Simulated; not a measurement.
## Run report: B$_{3}$P$_{3}$C, single-point calculation (part 1 of 3)

- system: B$_{3}$P$_{3}$C (slab, 7 atoms in the cell)
- method: DFT r2SCAN, scalar-relativistic, plane waves, PAW, spin-polarised

The structure derives from an entry of the Crystallography Open Database. It belongs to a series of runs on one base structure; here: C lifted by -0.30 A from its best place. Figures and captions count atoms from 1; the log counts them from 0 in places.

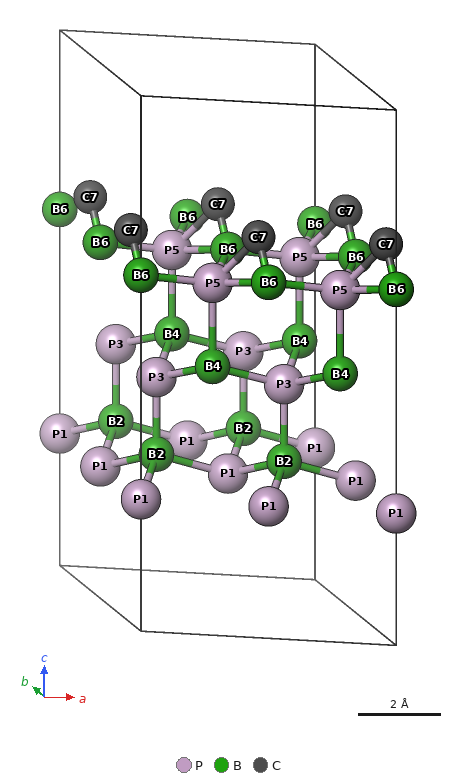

*The structure as given in the input (ball-and-stick view of the 2 × 2 repeat of the cell, with the vacuum cut short, seen slightly off an axis; atoms are numbered from 1 in the order of the input). An atom can appear more than once, as a periodic image.*

**Results in brief**

```json
{"quantity": "outcome", "value": "converged"}
{"quantity": "electrons treated", "value": "28"}
{"quantity": "free energy", "value": "−2993.3082 eV"}
{"quantity": "work function, top face", "value": "6.63 eV"}
{"quantity": "work function, bottom face", "value": "5.91 eV"}
{"quantity": "Fermi energy", "value": "−0.952 eV"}
{"quantity": "gap on the k-point mesh", "value": "none (metallic)"}
{"quantity": "net moment of the cell", "value": "−0.17 μB"}
{"quantity": "integrated absolute moment", "value": "0.26 μB"}
{"quantity": "work function (upper face)", "value": "6.63 eV"}
{"quantity": "largest force (length of the vector)", "value": "12.420 eV/Å"}
{"quantity": "hardware", "value": "2 threads of Intel Xeon (Sapphire Rapids), 32 GiB of memory available, shared host"}
{"quantity": "wall time", "value": "90 s (CPU time 2.9 min)"}
{"quantity": "peak memory", "value": "1.1 GiB"}
```

The electronic state found may not be the lowest one. The program warns: the state was not tested for a lower one; the exchange-correlation potential is rough where the density is thin.

**The input**
```yaml
crystal:
  lattice:
    - [3.2078136916, 0.0, 0.0]
    - [-1.6039068458, 2.7780481475, 0.0]
    - [0.0, 0.0, 24.8931300507]
  atoms:
    - { symbol: P, position: [0.0, 0.0, 0.3414596711] }
    - { symbol: B, position: [0.3333333333, 0.6666666667, 0.367763805] }
    - { symbol: P, position: [0.3333333333, 0.6666666667, 0.446676207] }
    - { symbol: B, position: [0.6666666667, 0.3333333333, 0.4712547945] }
    - { symbol: P, position: [0.6666666667, 0.3333333333, 0.5568916486] }
    - { symbol: B, position: [0.0, 0.0, 0.5711446438] }
    - { symbol: C, position: [0.0, 0.25, 0.6090777122], spin: 2.0 }
basis:
  ecutwfc: 500
kpoints:
  mp_grid: { grid: [9, 9, 1] }
hamiltonian:
  xc: r2scan
scf:
  occupations: { method: gaussian, width: 0.05 }
output:
  forces: true
  stress: true
  eigenvalues: true
  populations: true
  write_density: true
  write_potential: true
  elf: true
  volumetric_format: npy
magnetization:
  spin_polarized: true
efield:
  axis: 3
  dipole_correction: true
  ramp_width: 0.04
```

Command:
```bash
dft run input.yaml --threads 2 --pin off --max-ram 5120MiB --backend cpu --events-out ev --progress --plain --runs-dir out
```

**What the program printed**
```
Engine: dft, x86_64-unknown-linux-gnu
Pseudopotentials: kind: paw
Pseudopotential: P, paw, valence charge 5, recommended cutoff 500 eV (meta_gga), P.paw
Pseudopotential: B, paw, valence charge 3, recommended cutoff 500 eV (meta_gga), B.paw
Pseudopotential: C, paw, valence charge 4, recommended cutoff 500 eV (meta_gga), C.paw
Functional definition: r2SCAN
  parameter k0 = 0.174
  parameter k1 = 0.065
  parameter a1 = 4.9479
  exchange = r2scan_x(k0 = k0, k1 = k1, a1 = a1)
  correlation = r2scan_c
Crystal: 7 atoms, lattice volume = 221.834 Å³
Basis set: ecut = 500 eV, 5605 PW (Γ), exchange–correlation on 96×96×768 points (64 copies of the dense FFT grid, shifted against one another)
Bands: 22, of which v1, the nominal top of the filled ones, is band 14 counted from 1 (13 counted from 0)
Symmetry: 1 space group operations
k-points: 41 of 81 (time reversal used)
Non-local potential: P, projectors of the file, l = 0: 2, l = 1: 2, l = 2: 2
Non-local potential: B, projectors of the file, l = 0: 2, l = 1: 2, l = 2: 1
Non-local potential: C, projectors of the file, l = 0: 2, l = 1: 2, l = 2: 1
PAW form: soft (Blöchl's): semilocal exchange-correlation on the pseudo side does not see the compensation charge
PAW frozen core: P, regenerated for the run's functional (the file was generated under x = pbe(κ = 0.804, μ = 0.2195149727645171), c = pbe(β = 0.06672455060314922))
PAW frozen core: B, regenerated for the run's functional (the file was generated under x = pbe(κ = 0.804, μ = 0.2195149727645171), c = pbe(β = 0.06672455060314922))
PAW frozen core: C, regenerated for the run's functional (the file was generated under x = pbe(κ = 0.804, μ = 0.2195149727645171), c = pbe(β = 0.06672455060314922))
PAW one-centre angular grid: P, 302 points (default); XC on 160 Gauss nodes
PAW one-centre angular grid: B, 302 points (default); XC on 160 Gauss nodes
PAW one-centre angular grid: C, 302 points (default); XC on 239 of its mesh's 2573 points in the sphere
Initial density: superposition of atomic densities (neutral atoms: chi_scale 0, normalization atom)
Starting moments: Σ|m| = 2 μB on 1 of 7 sites
Initial wavefunctions: pseudopotential atomic-orbital guess
Functional: x = r2scan, c = r2scan; τ floored in thin density (d = 2e-4 eV/Å³)
```
